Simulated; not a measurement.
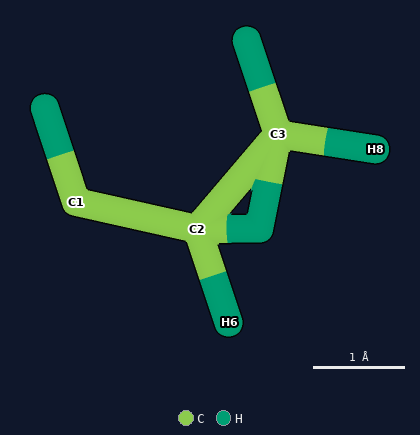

Fig. 1: The input geometry (stick view, seen on its broad side; atoms are numbered from 1 in the order of the input). Bond lengths as drawn: C–C 1.37 Å and C–H 0.69 to 1.09 Å.

**Run report: C₃H₅ (charge +1), geometry relaxation (part 1 of 2)**

The run: geometry relaxation of C₃H₅, charge +1. Method and program: RKS PBE-D4/def2-SVP.

Figures and captions count atoms from 1; the log counts them from 0 in places.

## Input
```yaml
crystal:
  periodic: [false, false, false]
  atoms:
    - {symbol: C, position_ang: [-0.425754, 0.914171, -0.631464]}
    - {symbol: C, position_ang: [0.302416, 0.284461, 0.350010]}
    - {symbol: C, position_ang: [0.241594, -1.087279, 0.418497]}
    - {symbol: H, position_ang: [-1.031348, 0.343677, -1.331709]}
    - {symbol: H, position_ang: [0.613247, -0.158806, 0.769797]}
    - {symbol: H, position_ang: [0.906607, 0.852475, 1.048812]}
    - {symbol: H, position_ang: [-0.364598, -1.656032, -0.282638]}
    - {symbol: H, position_ang: [0.792893, -1.647218, 1.169795]}
basis:
  gaussian: {orbitals: def2-SVP}
total_charge: 1
hamiltonian: {xc: pbe, dispersion: d4}
relax: {f_tol: 0.03, max_steps: 250}
```

Machine: 2 threads of Intel Xeon, 31 GiB of memory available, shared host.

Launched with:
```bash
dft run in.yaml --threads 2 --pin off --events-out ev --progress --plain --max-ram 4352MiB
```

## Log
```
Functional definition: PBE
  name "PBE"
  cite "Perdew, Burke & Ernzerhof, Phys. Rev. Lett. 77, 3865 (1996) doi:10.1103/PhysRevLett.77.3865"
  parent pbe
  parameter kappa = 0.804
  parameter beta = 0.06672455060314922
  exchange = pbe_x(kappa = kappa, mu = beta*pi^2/3)
  correlation = pbe_c(beta = beta)
764 factors; their error is unknown
mean field evaluation 1: about -3132.9875 eV, gradient 9.9e1 eV
mean field evaluation 2: about -3053.4317 eV, gradient 1.8e2 eV
mean field evaluation 4: about -3155.3649 eV, gradient 3.2e1 eV
mean field evaluation 8: about -3152.3435 eV, gradient 4.1e1 eV
mean field evaluation 16: about -3159.8843 eV, gradient 2.3e-1 eV
mean field evaluation 32: about -3159.8898 eV, gradient 1.3e-5 eV
mean field -3159.88980781 eV, -116.1238085869 hartree, gradient 1.3e-5 eV, S^2 0.000000; 2 other end points of the search recorded, 0 dependent functions left out
the calculation of the forces begins
reference -3159.88983393 eV, -116.1238095468 hartree; 11, 11 occupied and 56, 56 virtual orbitals, 764 factors
relax step   1: F+E_penalty+E_count = -3159.96492617 eV  Δ(F+E_penalty+E_count) = +0.000e0 eV  max|allowed force component| = 3.497e1 eV/Å  Δτ_max = 0.0000 Å  (121 SCF iters, accepted)
these checks for a lower state are left out or cut short: starts, cluster_reference, orbital_swaps, neighbouring_geometries, increment
764 factors; their error is unknown
mean field -3167.64781792 eV, -116.4089101999 hartree, gradient 3.2e-5 eV, S^2 0.000000; 1 other end points of the search recorded, 0 dependent functions left out
[... from here on the field's lines of each further geometry are left out, up to the last ...]
relax step   2: F+E_penalty+E_count = -3167.72244023 eV  Δ(F+E_penalty+E_count) = -7.758e0 eV  max|allowed force component| = 6.604e0 eV/Å  Δτ_max = 0.1933 Å  (79 SCF iters, accepted)
relax step   3: F+E_penalty+E_count = -3169.18492730 eV  Δ(F+E_penalty+E_count) = -1.462e0 eV  max|allowed force component| = 4.493e0 eV/Å  Δτ_max = 0.1977 Å  (65 SCF iters, accepted)
relax step   4: F+E_penalty+E_count = -3170.14193233 eV  Δ(F+E_penalty+E_count) = -9.570e-1 eV  max|allowed force component| = 2.621e0 eV/Å  Δτ_max = 0.1948 Å  (36 SCF iters, accepted)
relax step   5: F+E_penalty+E_count = -3171.00317932 eV  Δ(F+E_penalty+E_count) = -8.612e-1 eV  max|allowed force component| = 2.529e0 eV/Å  Δτ_max = 0.1913 Å  (38 SCF iters, accepted)
relax step   6: F+E_penalty+E_count = -3171.93180729 eV  Δ(F+E_penalty+E_count) = -9.286e-1 eV  max|allowed force component| = 2.842e0 eV/Å  Δτ_max = 0.1905 Å  (36 SCF iters, accepted)
relax step   7: F+E_penalty+E_count = -3172.86307101 eV  Δ(F+E_penalty+E_count) = -9.313e-1 eV  max|allowed force component| = 2.789e0 eV/Å  Δτ_max = 0.1938 Å  (35 SCF iters, accepted)
relax step   8: F+E_penalty+E_count = -3173.91587635 eV  Δ(F+E_penalty+E_count) = -1.053e0 eV  max|allowed force component| = 2.081e0 eV/Å  Δτ_max = 0.2000 Å  (35 SCF iters, accepted)
relax step   9: F+E_penalty+E_count = -3174.38093051 eV  Δ(F+E_penalty+E_count) = -4.651e-1 eV  max|allowed force component| = 1.185e0 eV/Å  Δτ_max = 0.1949 Å  (28 SCF iters, accepted)
relax step  10: F+E_penalty+E_count = -3174.61482902 eV  Δ(F+E_penalty+E_count) = -2.339e-1 eV  max|allowed force component| = 1.467e0 eV/Å  Δτ_max = 0.2000 Å  (35 SCF iters, accepted)
relax step  11: F+E_penalty+E_count = -3174.47941516 eV  Δ(F+E_penalty+E_count) = +1.354e-1 eV  max|allowed force component| = 1.906e0 eV/Å  Δτ_max = 0.2000 Å  (34 SCF iters, rejected (line search))
relax step  12: F+E_penalty+E_count = -3174.70327936 eV  Δ(F+E_penalty+E_count) = -8.845e-2 eV  max|allowed force component| = 3.547e-1 eV/Å  Δτ_max = 0.1000 Å  (27 SCF iters, accepted)
relax step  13: F+E_penalty+E_count = -3174.73011567 eV  Δ(F+E_penalty+E_count) = -2.684e-2 eV  max|allowed force component| = 3.314e-1 eV/Å  Δτ_max = 0.0998 Å  (29 SCF iters, accepted)
relax step  14: F+E_penalty+E_count = -3174.74338686 eV  Δ(F+E_penalty+E_count) = -1.327e-2 eV  max|allowed force component| = 5.190e-1 eV/Å  Δτ_max = 0.1478 Å  (27 SCF iters, accepted)
relax step  15: F+E_penalty+E_count = -3174.75346216 eV  Δ(F+E_penalty+E_count) = -1.008e-2 eV  max|allowed force component| = 4.516e-1 eV/Å  Δτ_max = 0.0407 Å  (30 SCF iters, accepted)
relax step  16: F+E_penalty+E_count = -3174.75193407 eV  Δ(F+E_penalty+E_count) = +1.528e-3 eV  max|allowed force component| = 5.621e-1 eV/Å  Δτ_max = 0.0812 Å  (28 SCF iters, rejected (line search))
relax step  17: F+E_penalty+E_count = -3174.76123287 eV  Δ(F+E_penalty+E_count) = -7.771e-3 eV  max|allowed force component| = 2.521e-1 eV/Å  Δτ_max = 0.0405 Å  (29 SCF iters, accepted)
the calculation of the forces begins
reference -3174.68566069 eV, -116.6675461511 hartree; 11, 11 occupied and 56, 56 virtual orbitals, 764 factors
relax step  18: F+E_penalty+E_count = -3174.76406928 eV  Δ(F+E_penalty+E_count) = -2.836e-3 eV  max|allowed force component| = 2.900e-2 eV/Å  Δτ_max = 0.0179 Å  (30 SCF iters, accepted)
764 factors; their error is unknown
mean field evaluation 192: about -3174.6856 eV, gradient 4.7e-3 eV
```

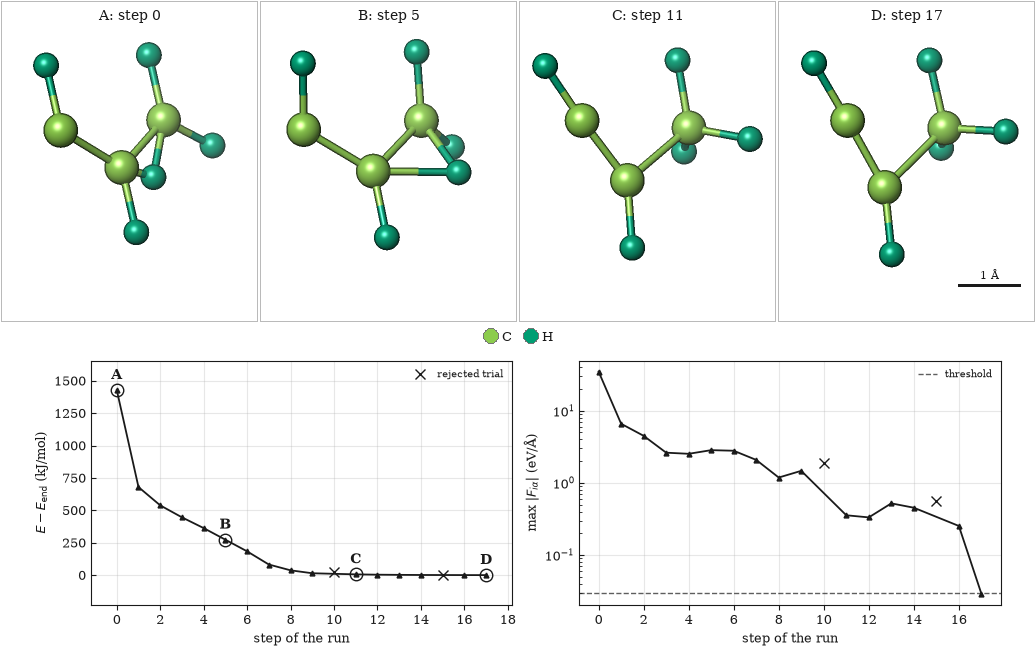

Fig. 2: Frames of the relaxation (ball-and-stick view, seen at a tilt) above the curves, on which the letters mark them (the first geometry is step 0 here and step 1 in the log).

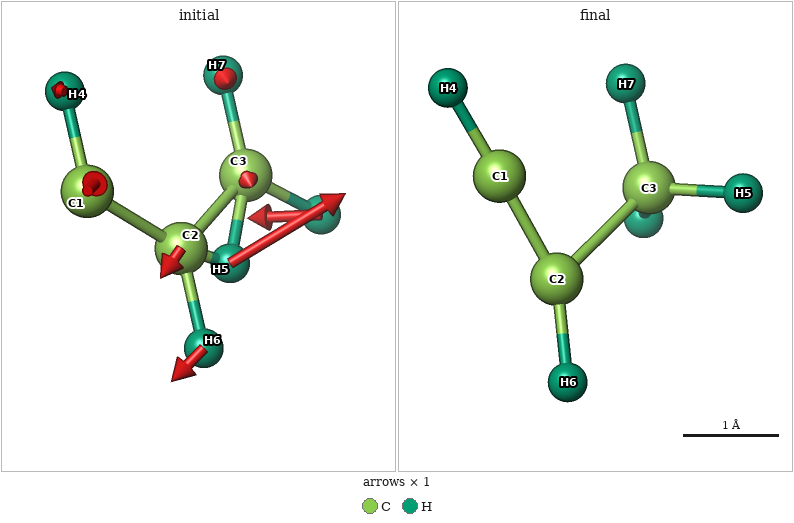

Fig. 3: Before (left) and after (right) the relaxation, at one scale (ball-and-stick view, seen at a tilt). The red arrows give the displacements, at true length. H5 moves most after the best rigid fit: 1.44 Å. By element the largest moves are H 1.44 Å, C 0.50 Å. Among the contacts that change: C2–H5 0.685 → 2.184 Å, C2–C3 1.375 → 1.594 Å, C1–C2 1.375 → 1.260 Å, C3–H5 1.060 → 1.109 Å. Bonds break: C2–H5 (0.69 → 2.18 Å). Among the angles that change: C2–C3–H5 29.2° → 106.4°, C2–C1–H4 121.0° → 178.6°, H5–C3–H7 150.1° → 104.8°. The energy falls by 1427.9 kJ/mol in 17 geometry steps. The largest force component goes from 35 to 0.029 eV/Å. The line search rejected the trial steps at points 10, 15 (counted from 0) and went back. (Atoms are counted from 1 in the order of the input.)

```
mean field -3174.68563568 eV, -116.6675452320 hartree, gradient 1.8e-5 eV, S^2 0.000000; 1 other end points of the search recorded, 0 dependent functions left out
the calculation of the forces begins
reference -3174.68566069 eV, -116.6675461511 hartree; 11, 11 occupied and 56, 56 virtual orbitals, 764 factors
Total energy: -3174.76409429 eV, -116.6704285326 hartree
Atom 0 at    -0.507945     0.448548    -0.485222 Å, force    -0.004234    -0.004140    -0.011372 eV/Å
Atom 1 at     0.216280     0.647429     0.526437 Å, force     0.009496    -0.000014     0.015121 eV/Å
Atom 2 at     0.418264    -0.929200     0.413196 Å, force     0.014870     0.014230     0.029004 eV/Å
Atom 3 at    -1.143505     0.302539    -1.365211 Å, force     0.007701     0.004300     0.009504 eV/Å
Atom 4 at     1.497884    -1.093535     0.218171 Å, force    -0.013281    -0.002028     0.004284 eV/Å
Atom 5 at     0.666308     1.300553     1.285264 Å, force    -0.009901     0.001654    -0.014219 eV/Å
Atom 6 at    -0.108139    -1.464506    -0.422571 Å, force    -0.016300    -0.010629    -0.021014 eV/Å
Atom 7 at    -0.004091    -1.366379     1.341035 Å, force     0.011650    -0.003372    -0.011307 eV/Å
Dipole moment:    -0.059733    -0.071090    -0.096818 e Å
```

## Trajectory as extended XYZ (Å, eV, eV/Å), 18 frames, from step=1 to step=18
```
8
Properties=species:S:1:pos:R:3:forces:R:3 step=1 energy=-3159.96493
C    -0.4258    0.9142   -0.6315   -2.0899   2.2327   0.5162
C     0.3024    0.2845    0.3500  -23.9583  33.8971 -34.0875
C     0.2416   -1.0873    0.4185   -2.2496  -5.8653  -1.2529
H    -1.0313    0.3437   -1.3317    0.3507  -0.6730  -0.9510
H     0.6132   -0.1588    0.7698   26.8848 -30.8057  34.9749
H     0.9066    0.8525    1.0488    1.2059   1.5722   0.5907
H    -0.3646   -1.6560   -0.2826    0.0119  -0.0070  -0.8650
H     0.7929   -1.6472    1.1698   -0.1555  -0.3510   1.0747
8
Properties=species:S:1:pos:R:3:forces:R:3 step=2 energy=-3167.72244
C    -0.4816    0.9647   -0.6485   -2.3996   1.1337   0.2197
C     0.2712    0.3582    0.2863   -2.2765   3.8728  -4.2535
C     0.2338   -1.1120    0.4224   -2.2728  -2.8862  -1.8711
H    -1.0276    0.3358   -1.3529    0.2419  -0.0802  -1.1527
H     0.7151   -0.2717    0.8892    6.5151  -2.4663   6.6038
H     0.9081    0.8914    1.0312    0.5718   1.2922  -0.0703
H    -0.3672   -1.6557   -0.3004    0.1071  -0.1806  -0.7257
H     0.7832   -1.6653    1.1837   -0.4870  -0.6854   1.2497
8
Properties=species:S:1:pos:R:3:forces:R:3 step=3 energy=-3169.18493
C    -0.6504    0.9711   -0.5458   -0.6292  -1.0515  -0.1470
C     0.2890    0.3691    0.2713   -2.0491   2.1278  -1.8729
C     0.2454   -1.1335    0.4142   -1.3643  -0.5970  -0.5791
H    -0.9771    0.3533   -1.4423    0.1772   0.7709   0.2456
H     0.8499   -0.2969    0.8863    4.4925  -1.7168   2.7222
H     0.9455    0.9439    0.9951   -0.1255   0.8224  -0.2995
H    -0.3464   -1.6615   -0.3361    0.2854  -0.1727  -0.5595
H     0.6792   -1.6999    1.2685   -0.7870  -0.1831   0.4903
8
Properties=species:S:1:pos:R:3:forces:R:3 step=4 energy=-3170.14193
C    -0.7431    0.9297   -0.4802    0.6822  -1.7806  -0.6890
C     0.2993    0.3758    0.2712   -1.9876   1.6559   0.0645
C     0.2348   -1.1361    0.4153   -0.3481   0.7702   0.9493
H    -0.9691    0.3812   -1.4776   -0.0724   0.9009   0.9129
H     1.0350   -0.3370    0.8409    2.6211  -1.9588  -0.3586
H     0.9365    1.0060    0.9812   -0.5121   0.2687  -0.3451
H    -0.3044   -1.6657   -0.3838    0.6166  -0.1275  -0.3920
H     0.5461   -1.7084    1.3440   -0.9997   0.2711  -0.1421
```

Time and hardware: the run behind this (8 atoms in its input) took 12 s (wall time) on 2 threads of Intel Xeon Platinum 8488C. The machine was shared, so the time is rough. The program was a development build.
